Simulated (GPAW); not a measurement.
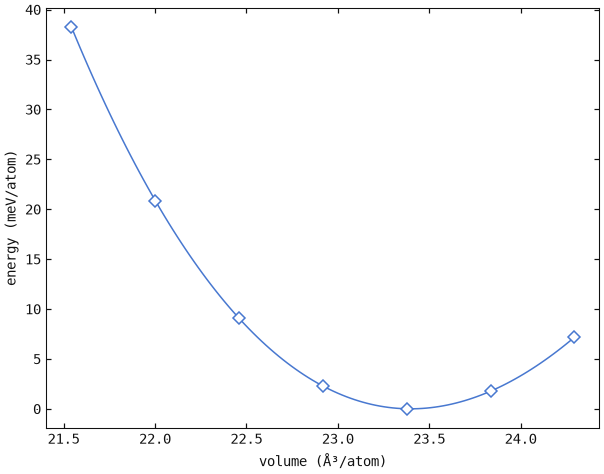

The picture above shows the energy against volume for SnAs, space group Fm-3m (No. 225).

Structure:
```yaml
crystal:
  lattice:
    - [0.00000, 2.84050, 2.84050]
    - [2.84050, 0.00000, 2.84050]
    - [2.84050, 2.84050, 0.00000]
  atoms:
    - { symbol: Sn, position: [0.00000, 0.00000, 0.00000] }
    - { symbol: As, position: [0.50000, 0.50000, 0.50000] }
```

How it was computed, with GPAW 26.7.0: PAW DFT in plane waves, on a grid or in atomic orbitals, no spin polarisation; energies at scaled volumes of the given cell, shape and fractions fixed, counted from the fit's minimum, third-order Birch-Murnaghan fit. Level: WC.

| setting | value |
| --- | --- |
| k mesh | 8×8×8 |
| occupations | Fermi–Dirac |
| smearing width | 0.05 eV |
| potentials | PAW data sets made by gpaw setup for the functional |
| wave cutoff | 600 eV |
| program settings | basis pw |

From this curve and the settings, what does the calculation give for the pressure at the same points?

The pressure falls from 7.14 GPa at volume 21.54 Å³/atom to −2.51 GPa at 24.29 Å³/atom, and changes sign near 23.40 Å³/atom.

```
volume (Å³/atom)  pressure (GPa)
           21.54            7.14
           22.00            5.04
           22.46            3.19
           22.92            1.54
           23.38            0.06
           23.84           -1.29
           24.29           -2.51
```

Timing: the WC equation of state behind this (2 atoms in its input) took 1.9 min on one thread of Arm Neoverse V1. The host was shared with other jobs, which can slow a run.
